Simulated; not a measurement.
**Magnetic state of FeO (Wuestite) from several starts**

Does FeO (Wuestite) prefer parallel or opposed moments?

Program: an electronic-structure code. Level of theory: PBEsol with U = 4.5 eV on Fe d; plane-wave spin-polarised DFT, collinear, default PAW files, self-consistent single point. Results are calculated unless marked as measured.

The database entry behind the starting cell differs from later determinations by our own check (inexact against later determinations), so it need not match the best structure at ambient conditions.

### 1. The starting structure

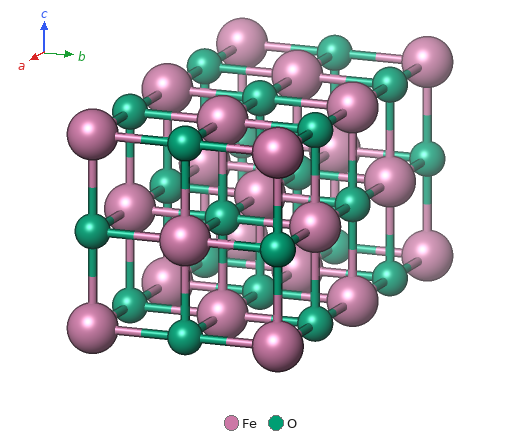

The cell as given, slightly off an axis (iron pink, oxygen teal). 2×1×1 cells are drawn. This picture shows the conventional cell, with its axes. Some periodic images of atoms are drawn too.

### 2. Start 1: ferro +

A self-consistent run from these starting moments shows which magnetic state they lead to.

All moments start parallel, the simplest order.

Input file input.yaml:

```yaml
crystal:
  lattice:
    - [0.0, 2.1554, 2.1554]
    - [2.1554, 0.0, 2.1554]
    - [2.1554, 2.1554, 0.0]
  atoms:
    - { symbol: Fe, position: [0.0, 0.0, 0.0], spin: 4.0 }
    - { symbol: O, position: [0.5, 0.5, 0.5] }
magnetization:
  spin_polarized: true
kpoints:
  mp_grid: { grid: [12, 12, 12] }
hamiltonian:
  xc: pbesol
  hubbard: { sites: [{ species: Fe, l: d, u_eff: 4.5 }] }
scf:
  occupations: { method: fermi_dirac, width: 0.02 }
checkpoint:
  write: ground.run
  compress: false
  write_wavefunctions: false
  write_every: 100000
```

Launch:

```bash
> dft run input.yaml --threads 4 --pin off --max-ram 8192MiB --backend cpu --events-out ev --progress --plain --runs-dir out
```

Numbers of over 12 decimals in the logs are rounded to 6 here.

Output:

```text
Fe: projections on atomic orbitals take those of the free atom [Ne] 3s2 3p6 3d6 4s2, of charge +0.00 (hamiltonian.pseudopotentials.projection_atoms); the dataset's partial waves leave at most 1.1e-6 of an orbital's norm unspanned inside its sphere
O: projections on atomic orbitals take those of the free atom [He] 2s2 2p4, of charge +0.00 (hamiltonian.pseudopotentials.projection_atoms); the dataset's partial waves leave at most 1.9e-8 of an orbital's norm unspanned inside its sphere
Engine: dft, x86_64-unknown-linux-gnu
Pseudopotentials: kind: paw
Pseudopotential: Fe, paw, valence charge 16, recommended cutoff 420 eV (normal), Fe.paw
Pseudopotential: O, paw, valence charge 6, recommended cutoff 420 eV (normal), O.paw
Functional definition: PBEsol
  exchange = pbesol_x
  correlation = pbesol_c
Crystal: 2 atoms, lattice volume = 20.027 Å³
Basis set: ecut = 420 eV, 387 PW (Γ)
Bands: 17, of which v1, the nominal top of the filled ones, is band 11 counted from 1 (10 counted from 0)
Symmetry: 48 space group operations
Space group: Fm-3m (ITA 225), of the structure as read, at distance tolerance 2.7e-5 Å
Magnetic group: BNS 225.116 (UNI 1618), of the structure as read, at distance tolerance 2.7e-5 Å
k-points: 72 of 1728
Non-local potential: Fe, projectors of the file, l = 0: 3, l = 1: 2, l = 2: 3, l = 3: 1
Non-local potential: O, projectors of the file, l = 0: 2, l = 1: 2, l = 2: 1
PAW form: soft (Blöchl's): semilocal exchange-correlation on the pseudo side does not see the compensation charge
PAW frozen core: Fe, regenerated for the run's functional, and the local potential with it (the file was generated under x = pbe(κ = 0.804, μ = 0.219515), c = pbe(β = 0.066725))
PAW frozen core: O, regenerated for the run's functional, and the local potential with it (the file was generated under x = pbe(κ = 0.804, μ = 0.219515), c = pbe(β = 0.066725))
PAW one-centre angular grid: Fe, 590 points (default); XC on 64 Gauss nodes
PAW one-centre angular grid: O, 110 points (default); XC on 64 Gauss nodes
Initial density: superposition of atomic densities (chi_scale 0.1, normalization cell, long waves kept (reshape's long-wave potential 0.00 eV rms))
Starting moments: Σ|m| = 4 μB on 1 of 2 sites
Initial wavefunctions: pseudopotential atomic-orbital guess
Functional: x = pbesol(κ = 0.804, μ = 0.123457), c = pbesol(β = 0.046)
SCF iter   1: F=—  HF=-5007.003922 eV  |F-HF|=—  |Δ(HF+E_count)|=         —  Δρ=1.02e-1 (↑6.40e-2 ↓1.02e-1)  dr2=4.09e0  dr2_m=1.85e-1  M=4.000 μB ∫|m|=4.000 μB  β_m=0.30  ethr=3.10e-3  ⟨swp⟩=4.8  Hψ=10371  notcnv=0
preconditioner: auto → none  [metal: Δε(μ)=0.013 eV  Ē_g=14.380 eV  σ=0.020 eV  W_gap=0.16  n_scr=8 (ndim 8)  ℏωp=31.0 eV  f_vac=0.000  D(μ)=1.70/eV (n_scr^D=14)  sad-step TF]
SCF iter   2: F=—  HF=-5006.446351 eV  |F-HF|=—  |Δ(HF+E_count)|=   5.58e-1  Δρ=3.24e-2 (↑3.06e-2 ↓3.24e-2)  dr2=3.81e-1  dr2_m=6.79e-2  M=4.001 μB ∫|m|=4.001 μB  β_m=1.00  ethr=3.10e-3  ⟨swp⟩=2.7  Hψ=5524  notcnv=0  defer=88
SCF iter   3: F=—  HF=-5006.553167 eV  |F-HF|=—  |Δ(HF+E_count)|=   1.07e-1  Δρ=1.58e-2 (↑1.58e-2 ↓1.15e-2)  dr2=4.56e-2  dr2_m=6.36e-3  M=4.010 μB ∫|m|=4.019 μB  β_m=1.00  ethr=1.73e-3  ⟨swp⟩=2.0  Hψ=4226  notcnv=0  defer=116
SCF iter   4: F=—  HF=-5006.627355 eV  |F-HF|=—  |Δ(HF+E_count)|=   7.42e-2  Δρ=6.17e-3 (↑6.17e-3 ↓5.81e-3)  dr2=6.15e-3  dr2_m=4.55e-4  M=4.011 μB ∫|m|=4.024 μB  β_m=1.00  ethr=2.07e-4  ⟨swp⟩=2.4  Hψ=4054  notcnv=0  defer=115
SCF iter   5: F=—  HF=-5006.676384 eV  |F-HF|=—  |Δ(HF+E_count)|=   4.90e-2  Δρ=1.48e-3 (↑9.46e-4 ↓1.48e-3)  dr2=8.12e-4  dr2_m=3.04e-5  M=4.010 μB ∫|m|=4.025 μB  β_m=0.30  ethr=2.80e-5  ⟨swp⟩=2.7  Hψ=4807  notcnv=0  defer=115
Mixer restart at iter 5: flushing history
spin-set hold released at iteration 5 (site moments contracting): the magnetisation degrees of freedom join the quasi-Newton model from the next iteration; the mixer history was flushed
SCF iter   6: F=—  HF=-5006.697057 eV  |F-HF|=—  |Δ(HF+E_count)|=   2.07e-2  Δρ=1.02e-3 (↑7.42e-4 ↓1.02e-3)  dr2=3.22e-4  dr2_m=1.78e-5  M=4.010 μB ∫|m|=4.024 μB  β_m=0.65  ethr=3.69e-6  ⟨swp⟩=2.0  Hψ=3519  notcnv=0  defer=115
SCF iter   7: F=—  HF=-5006.719417 eV  |F-HF|=—  |Δ(HF+E_count)|=   2.24e-2  Δρ=1.05e-3 (↑8.02e-4 ↓1.05e-3)  dr2=4.24e-4  dr2_m=3.55e-5  M=4.002 μB ∫|m|=4.018 μB  β_m=0.56  ethr=1.47e-6  ⟨swp⟩=2.0  Hψ=4704  notcnv=0  defer=116
SCF iter   8: F=—  HF=-5006.719366 eV  |F-HF|=—  |Δ(HF+E_count)|=   5.11e-5  Δρ=5.85e-4 (↑3.26e-4 ↓5.85e-4)  dr2=7.32e-5  dr2_m=1.94e-5  M=4.001 μB ∫|m|=4.018 μB  β_m=0.68  ethr=1.47e-6  ⟨swp⟩=2.2  Hψ=4198  notcnv=0  defer=114
SCF iter   9: F=—  HF=-5006.719382 eV  |F-HF|=—  |Δ(HF+E_count)|=   1.67e-5  Δρ=1.88e-4 (↑1.88e-4 ↓1.19e-4)  dr2=5.18e-6  dr2_m=2.03e-6  M=4.001 μB ∫|m|=4.018 μB  β_m=0.74  ethr=3.33e-7  ⟨swp⟩=2.4  Hψ=3427  notcnv=0  defer=115
[...]
SCF 1 converged in 12 iterations: F = -5006.719385 eV  dr2 = 1.30e-9
  greatest PAW one-centre occupation: 1.005 electrons in one spin orbital (limit 2), on the Fe atom at site 0 (counted from 0), in its partial waves of l = 1
Symmetry: 12 space group operations
k-points: 189 of 1728
Initial density: read from a saved state, or passed on in memory by an earlier SCF of this step, an earlier step, the calling program or the single point that the run made first
Starting moments: Σ|m| = 4 μB on 1 of 2 sites; this step starts from the density that it was given
[...]
preconditioner: auto → none  [insulator: Δε(μ)=1.181 eV  Ē_g=14.855 eV  σ=0.020 eV  W_gap=1.00  n_scr=8 (ndim 8)  ℏωp=31.0 eV  f_vac=0.000  D(μ)=0.00/eV (n_scr^D=0)  ε∞_Penn≈5.4]
[...]
SCF 2 converged in 6 iterations: F = -5007.481738 eV  dr2 = 9.10e-9
Symmetry: 8 space group operations
k-points: 280 of 1728
[...]
preconditioner: auto → none  [insulator: Δε(μ)=1.032 eV  Ē_g=14.851 eV  σ=0.020 eV  W_gap=1.00  n_scr=8 (ndim 8)  ℏωp=31.0 eV  f_vac=0.000  D(μ)=0.00/eV (n_scr^D=0)  ε∞_Penn≈5.4]
[...]
SCF iter   4: F=—  HF=-5007.469155 eV  |F-HF|=—  |Δ(HF+E_count)|=   1.02e-4  Δρ=8.37e-5 (↑8.37e-5 ↓7.32e-5)  dr2=1.45e-6  dr2_m=4.64e-7  M=4.000 μB ∫|m|=4.000 μB  ethr=7.54e-7  ⟨swp⟩=1.0  Hψ=22328  notcnv=0
SCF iter   5: F=-5007.469155 eV  HF=-5007.469155 eV  |F-HF|=1.06e-8  |Δ(HF+E_count)|=   3.61e-7  Δρ=9.78e-6 (↑9.78e-6 ↓7.65e-6)  dr2=1.30e-8  dr2_m=6.74e-9  M=4.000 μB ∫|m|=4.000 μB  ethr=4.55e-10  ⟨swp⟩=1.6  Hψ=26776  notcnv=0
SCF iter   6: F=-5007.469155 eV  HF=-5007.469155 eV  |F-HF|=1.06e-8  |Δ(HF+E_count)|=  4.73e-11  Δρ=9.77e-6 (↑9.77e-6 ↓7.63e-6)  dr2=1.29e-8  dr2_m=6.76e-9  M=4.000 μB ∫|m|=4.000 μB  ethr=5.90e-11  ⟨swp⟩=1.0  Hψ=31421  notcnv=0
SCF 3 converged in 6 iterations: F = -5007.469155 eV  dr2 = 1.29e-8
iter 1 solved again at ethr=5.29e-9 eV; its pass at ethr=3.10e-3 eV (dr2=1.16e-6 eV) is discarded
SCF iter   1: F=—  HF=-5007.481738 eV  |F-HF|=—  |Δ(HF+E_count)|=         —  Δρ=9.69e-6 (↑9.69e-6 ↓6.87e-6)  dr2=9.19e-9  dr2_m=7.49e-9  M=4.000 μB ∫|m|=4.005 μB  β_m=0.30  ethr=5.29e-9  ⟨swp⟩=3.0  Hψ=47200  notcnv=0
preconditioner: auto → none  [insulator: Δε(μ)=0.935 eV  Ē_g=14.818 eV  σ=0.020 eV  W_gap=1.00  n_scr=8 (ndim 8)  ℏωp=31.0 eV  f_vac=0.000  D(μ)=0.00/eV (n_scr^D=0)  ε∞_Penn≈5.4]
SCF iter   2: F=-5007.481738 eV  HF=-5007.481738 eV  |F-HF|=1.26e-9  |Δ(HF+E_count)|=  7.88e-10  Δρ=5.71e-6 (↑5.46e-6 ↓5.71e-6)  dr2=1.38e-9  dr2_m=4.78e-9  M=4.000 μB ∫|m|=4.005 μB  ethr=4.18e-11  ⟨swp⟩=3.4  Hψ=16130  notcnv=0
SCF 4 converged in 2 iterations: F = -5007.481738 eV  dr2 = 1.38e-9
Symmetry: 4 space group operations
k-points: 476 of 1728
Initial wavefunctions: those read from a saved state, or passed on in memory by an earlier step or the calling program
iter 1 solved again at ethr=6.29e-12 eV; its pass at ethr=4.55e-6 eV (dr2=1.38e-9 eV) is discarded
SCF iter   1: F=—  HF=-5007.481738 eV  |F-HF|=—  |Δ(HF+E_count)|=         —  Δρ=5.71e-6 (↑5.46e-6 ↓5.71e-6)  dr2=1.38e-9  dr2_m=4.77e-9  M=4.000 μB ∫|m|=4.005 μB  ethr=6.29e-12  ⟨swp⟩=1.0  Hψ=96453  notcnv=0
SCF iter   2: F=—  HF=-5007.481738 eV  |F-HF|=—  |Δ(HF+E_count)|=   1.38e-7  Δρ=3.17e-5 (↑3.17e-5 ↓2.97e-5)  dr2=4.36e-7  dr2_m=1.10e-8  M=4.000 μB ∫|m|=4.005 μB  ethr=4.55e-6  ⟨swp⟩=1.0  Hψ=67977  notcnv=0
SCF iter   3: F=-5007.481738 eV  HF=-5007.481738 eV  |F-HF|=1.78e-9  |Δ(HF+E_count)|=   1.36e-7  Δρ=2.91e-6 (↑2.91e-6 ↓2.32e-6)  dr2=2.05e-9  dr2_m=9.56e-11  M=4.000 μB ∫|m|=4.005 μB  ethr=4.55e-10  ⟨swp⟩=1.0  Hψ=36177  notcnv=0
an SCF along what the orbitals of the run's state read of its open shells (or to have them read: on a GPU, or by another smearing), with 44 of the crystal's symmetry operations given up (476 k-points in place of 72), reached no lower state that the run goes on to. This is no proof of a minimum
SCF converged after 2 iterations
Magnetization: 4.0000 μB (13.0000 up, 9.0000 down)
Absolute magnetization: 4.0043 μB (∫|ρ↑−ρ↓|, with the PAW one-centre terms)
Spin contamination: 0.0055 ħ² per cell (⟨S²⟩ above its minimum at these occupations)
Per-site moments (μB) at R_I (Å): [(3.484073, 0.889103), (0.200200, 0.889103)]
Free energy (F): -5007.481738 eV
Harris-Foulkes:  -5007.481738 eV  (|F-HF|=1.26e-9)
Internal energy: -5007.481738 eV  (E = F + TS)
E sigma→0 (E₀):  -5007.481738 eV
Fermi energy:    13.996947 eV
--- Per-component energies (eV) ---
  E_band       = -279.053006
  E_kinetic    = 514.455119
  E_local      = -2599.222385  (includes V_loc(G=0)·N_el)
  E_nonlocal   = 282.767083
  E_hartree    = 1058.150601
  E_xc         = -186.068953
  E_vxc        = -239.772569  (∫ρ·V_xc dr)
  E_hubbard    = 0.723946  (on-site DFT+U / exact-exchange correction)
  E_vhub       = -12.640545  (the Hubbard potential's part of the band-sum identity)
  E_paw        = -1493.048428  (= ΣΔE_a)
  E_vpaw       = -340.943652  (= ΣTr[D̂ρ^β])
  E_aug_tail   = 0.003402  (compensation charges beyond the density's cutoff)
  E_ewald      = -2585.456612
  E_core_change = 0.214490  (= ΣΔE_core)
  E_smearing   = -0.000000  (= −TS)
  E_closure    = 0.000000  (closes the sum)
  Σ components = -5007.481738   (vs F -5007.481738, Δ=0.00e0)
--- Band table (eV; the first three rows and the last of 378) ---
  k-point 0 ↑: bands = [... 7 lower, 8.5878, 8.5878, 9.3009, 10.9587, 10.9796, 10.9796, 14.4480, 29.3256, ... 2 higher]
  k-point 1 ↑: bands = [... 7 lower, 8.3505, 8.3993, 9.2996, 10.5953, 11.2353, 11.2496, 14.9872, 28.2172, ... 2 higher]
  k-point 2 ↑: bands = [... 7 lower, 7.8921, 7.9191, 9.3559, 10.0774, 11.8214, 11.8344, 16.0800, 26.4251, ... 2 higher]
  k-point 188 ↓: bands = [... 7 lower, 9.8376, 13.3193, 17.0392, 17.0392, 18.7233, 18.7233, 19.0850, 24.0333, ... 2 higher]
Occupation matrices written to <dir>
```

Elapsed: 28 s, on 4 threads of Intel Xeon 6975P-C (Granite Rapids), shared host; peak memory 1.2 GiB.

In the SCF lines HF is the Harris–Foulkes energy and dr2 the Hartree energy of the density residual, in eV; the loop may stop once dr2 is under the threshold and the program's other checks hold. Hψ counts applications of the Hamiltonian.

Site moment by atom:

```
atom  site moment (μB)
 Fe1              3.48
  O2              0.20
```

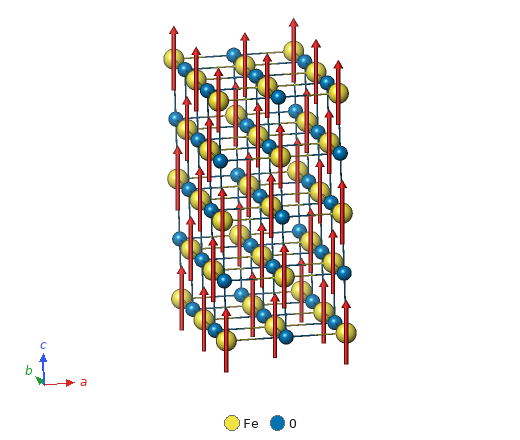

Site moment as arrows, the longest 3.48 μB. Up and down stand for the sign. Arrows give size and sign along the axis of quantisation, drawn up and down the page. 1×2×2 conventional cells are drawn. Some periodic images of atoms are drawn too.

The run ends ferromagnetic, with moments up to 3.48 μB.

### 3. Order 2, typed as antiferro q=(0,1/2,1/2) +−

Wavevectors q are in fractions of the reciprocal vectors of the first cell as typed.

Now an order with opposed moments, at the same cutoff and smearing.

The shells start from the occupation matrices of the lowest run so far, in the hope that the orders share one orbital state.

This order needs a doubled cell of 4 atoms.

Input file input.yaml:

```yaml
crystal:
  lattice:
    - [0.0, 2.1554, 2.1554]
    - [4.3108, 0.0, 4.3108]
    - [4.3108, 2.1554, 2.1554]
  atoms:
    - { symbol: Fe, position: [0.0, 0.0, 0.0], spin: 4.0 }
    - { symbol: Fe, position: [0.0, 0.5, 0.0], spin: -4.0 }
    - { symbol: O, position: [0.5, 0.0, 0.5] }
    - { symbol: O, position: [0.5, 0.5, 0.5] }
magnetization:
  spin_polarized: true
kpoints:
  mp_grid: { grid: [12, 6, 12] }
hamiltonian:
  xc: pbesol
  hubbard:
    occupation_matrices:
      a0_more:
        matrix:
          - [0.9957, 0.0, 0.0, 0.0, 0.0001]
          - [0.0, 0.9978, -0.0002, 0.0001, 0.0002]
          - [0.0, -0.0002, 0.9978, -0.0001, 0.0002]
          - [0.0, 0.0001, -0.0001, 0.9957, 0.0]
          - [0.0001, 0.0002, 0.0002, 0.0, 0.9978]
      a0_less:
        matrix:
          - [0.1075, 0.0026, 0.0026, 0.0, 0.0051]
          - [0.0026, 0.353, 0.3076, 0.0044, -0.3076]
          - [0.0026, 0.3076, 0.353, -0.0044, -0.3076]
          - [0.0, 0.0044, -0.0044, 0.1075, 0.0]
          - [0.0051, -0.3076, -0.3076, 0.0, 0.353]
    sites:
      - { site: 0, l: d, u_eff: 4.5, starting_ns: [{ spin: up, occupation_matrix: a0_more }, { spin: down, occupation_matrix: a0_less }] }
      - { site: 1, l: d, u_eff: 4.5, starting_ns: [{ spin: up, occupation_matrix: a0_less }, { spin: down, occupation_matrix: a0_more }] }
scf:
  occupations: { method: fermi_dirac, width: 0.02 }
  lower_state_search: "off"
checkpoint:
  write: ground.run
  compress: false
  write_wavefunctions: false
  write_every: 100000
```

Output:

```text
Warning: crystal.symmetry: narrowed to the stabiliser of the occupation matrices — unitary ops 16 → 2, anti-unitary 16 → 2; lowered by the specified shells (site 0, l: d), (site 1, l: d); largest admitted image defect 4.4e-16, smallest excluded 8.9e-5 — at a rounding scale rather than a splitting's, so precision (not physics) most likely lowered the group: (i) a fixed point transcribed at too few decimals — re-emit the block at full precision (to 7 decimals or more, rounded to nearest) from a symmetrised source (a converged report's `n_mat` / `n_mat_spinor`) (of a frozen-density pass: in the run whose state it reads); [rest of the remark cut]
basis.fft_grid_basis auto: the FFT boxes are laid along the combinations [[1, 0, 0], [0, 1, -1], [-1, 0, 1]] of the cell's own vectors, 3.048, 3.048 and 4.311 Å long. The dense box has 24×24×30 points. Along the cell's own vectors, as sized, it would have 24×45×36, 2.25 times as many. basis.fft_grid_basis: typed keeps the cell's own vectors: state it where this run's energies or levels are differenced outside the engine with another run's, or held beside a run that keeps those vectors.
[...]
Crystal: 4 atoms, lattice volume = 40.054 Å³
Basis set: ecut = 420 eV, 775 PW (Γ), FFT grids on a1, a2−a3, −a1+a3
Bands: 32, of which v1, the nominal top of the filled ones, is band 22 counted from 1 (21 counted from 0)
Symmetry: 2 space group operations
k-points: 436 of 864
[...]
Starting moments: Σ|m| = 8 μB on 2 of 4 sites
[...]
SCF iter   1: F=—  HF=-10015.992054 eV  |F-HF|=—  |Δ(HF+E_count)|=         —  Δρ=1.03e-1 (↑1.03e-1 ↓1.03e-1)  dr2=8.69e0  dr2_m=8.55e-1  M=0.000 μB ∫|m|=7.391 μB  β_m=0.30  ethr=3.10e-3  ⟨swp⟩=4.9  Hψ=50401  notcnv=0  defer=1
[...]
SCF iter  38: F=-10014.936318 eV  HF=-10014.936318 eV  |F-HF|=2.05e-9  |Δ(HF+E_count)|=   5.93e-8  Δρ=2.03e-6 (↑2.03e-6 ↓2.03e-6)  dr2=1.18e-9  dr2_m=6.82e-10  M=0.000 μB ∫|m|=7.656 μB  ethr=3.42e-11  ⟨swp⟩=1.1  Hψ=42070  notcnv=0
SCF 1 converged in 38 iterations: F = -10014.936318 eV  dr2 = 1.18e-9
[...]
SCF converged after 38 iterations
an eigenvalue changed by more than its tolerance at an iteration that met the thresholds in force, so the SCF went on 1 time: the last check found none over its tolerance
Magnetization: 0.0000 μB (22.0000 up, 22.0000 down)
Absolute magnetization: 7.6560 μB (∫|ρ↑−ρ↓|, with the PAW one-centre terms)
[...]
Per-site moments (μB) at R_I (Å): [(3.461446, 0.889103), (-3.461446, 0.889103), (-0.051409, 0.889103), (0.051409, 0.889103)]
Free energy (F): -10014.936318 eV
[...]
Internal energy: -10014.936318 eV  (E = F + TS)
E sigma→0 (E₀):  -10014.936318 eV
Fermi energy:    14.281009 eV
[...]
--- Specified on-site occupations, and those of the state reported ---
  electrons in the specified blocks: 12.5176 specified, 12.5184 found
  site 0 (l=d) ↓: largest change of an orbital's occupation 0.2871; electrons 1.2740 specified, 1.2789 found; spectral distance 0.0185
  site 1 (l=d) ↑: largest change of an orbital's occupation 0.2871; electrons 1.2740 specified, 1.2789 found; spectral distance 0.0185
[...]
Occupation matrices written to <dir>
```

The job ended after 20 s (4 threads; peak memory 1.1 GiB; 74 s of CPU time).

Site moment by atom:

```
atom  site moment (μB)
 Fe1              3.46
 Fe2             -3.46
  O3             -0.05
  O4              0.05
```

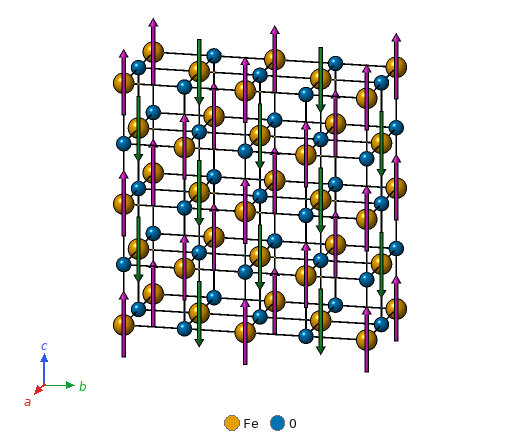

Site moment as arrows, the longest 3.46 μB. Up and down stand for the sign. Arrows give size and sign along the axis of quantisation, drawn up and down the page. The two directions have two colours. 1×2×2 conventional cells are drawn. Some periodic images of atoms are drawn too.

The run ends antiferromagnetic, with moments up to 3.46 μB, 6.79 meV an atom above the first run in free energy.

### 4. Order 3, typed as antiferro q=(0,0,1/2) +−

A self-consistent run from these starting moments shows which magnetic state they lead to.

To compare like with like, the orbital state of the lowest run so far is carried over.

This order needs a doubled cell of 4 atoms.

This run holds the same structure in another cell (b 6.096 → 3.048 Å, c 5.280 → 6.096 Å, α 30.0 → 60.0°, β 54.7 → 60.0°).

input.yaml, as its differences from that of step 3:

```diff
@@ -3,9 +3,9 @@
     - [0.0, 2.1554, 2.1554]
-    - [4.3108, 0.0, 4.3108]
-    - [4.3108, 2.1554, 2.1554]
+    - [2.1554, 0.0, 2.1554]
+    - [4.3108, 4.3108, 0.0]
   atoms:
     - { symbol: Fe, position: [0.0, 0.0, 0.0], spin: 4.0 }
-    - { symbol: Fe, position: [0.0, 0.5, 0.0], spin: -4.0 }
-    - { symbol: O, position: [0.5, 0.0, 0.5] }
-    - { symbol: O, position: [0.5, 0.5, 0.5] }
+    - { symbol: Fe, position: [0.0, 0.0, 0.5], spin: -4.0 }
+    - { symbol: O, position: [0.5, 0.5, 0.25] }
+    - { symbol: O, position: [0.5, 0.5, 0.75] }
 magnetization:
@@ -13,3 +13,3 @@
 kpoints:
-  mp_grid: { grid: [12, 6, 12] }
+  mp_grid: { grid: [12, 12, 6] }
 hamiltonian:
```

Output:

```text
[...]
Crystal: 4 atoms, lattice volume = 40.054 Å³
Basis set: ecut = 420 eV, 779 PW (Γ)
Bands: 32, of which v1, the nominal top of the filled ones, is band 22 counted from 1 (21 counted from 0)
Symmetry: 4 space group operations
k-points: 242 of 864
[...]
Starting moments: Σ|m| = 8 μB on 2 of 4 sites
[...]
k-point 1 ↑: bands = [... 18 lower, 10.8417, 11.9567, 11.9972, 12.6593, 15.4092, 16.5076, 16.5543, 17.4274, ... 6 higher]
  k-point 2 ↑: bands = [... 18 lower, 10.6477, 12.3441, 12.3445, 12.5697, 16.3629, 16.5333, 16.5824, 17.3143, ... 6 higher]
  k-point 241 ↓: bands = [... 18 lower, 10.9833, 11.8477, 12.1172, 13.0888, 15.8381, 17.1850, 17.5344, 17.8646, ... 6 higher]
Occupation matrices written to <dir>
[key lines of the parts left out:]
SCF converged after 51 iterations
Magnetization: 0.0000 μB (22.0000 up, 22.0000 down)
Free energy (F): -10015.063407 eV
Fermi energy:    14.036573 eV
```

Elapsed: 97 s, on 4 threads; peak memory 1.9 GiB.

Site moment by atom:

```
atom  site moment (μB)
 Fe1              3.42
 Fe2             -3.42
  O3              0.00
  O4              0.00
```

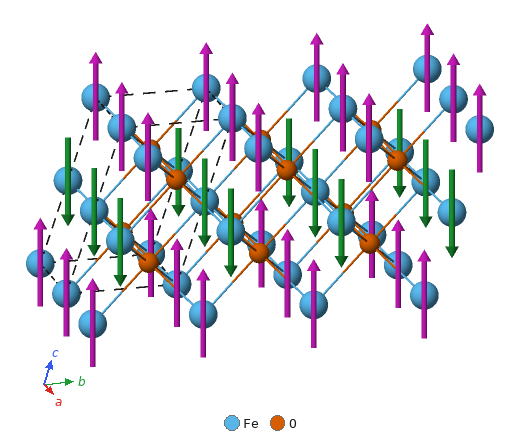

Site moment as arrows, the longest 3.42 μB. Up and down stand for the sign. Arrows give size and sign along the axis of quantisation, drawn up and down the page. The two directions have two colours. Bonds to atoms that aren't drawn are left out. 2×3×1 cells are drawn. Some periodic images of atoms are drawn too.

The program warns that the typed orbital occupations were not kept in this run.

The run ends antiferromagnetic, with moments up to 3.42 μB, 25.0 meV an atom below the first run in free energy.

(Continued in part 2 of 2.)

[Logs and program files are shortened in this print: banners, set-up blocks, solver, clock and traceback lines can be left out without a mark of their own.]

[Logs are printed without paths, hosts, clocks, repeated set-up lines and the standing remarks that a program may print on its own settings, such as how far it seeks lower states.]

[Hosts, paths, dates, database ids (printed as entryN), source tags and the programs' standing remarks are cut or masked in the printed files.]

[Where a cell is said to come from a database of computed structures, the database is the Materials Project.]
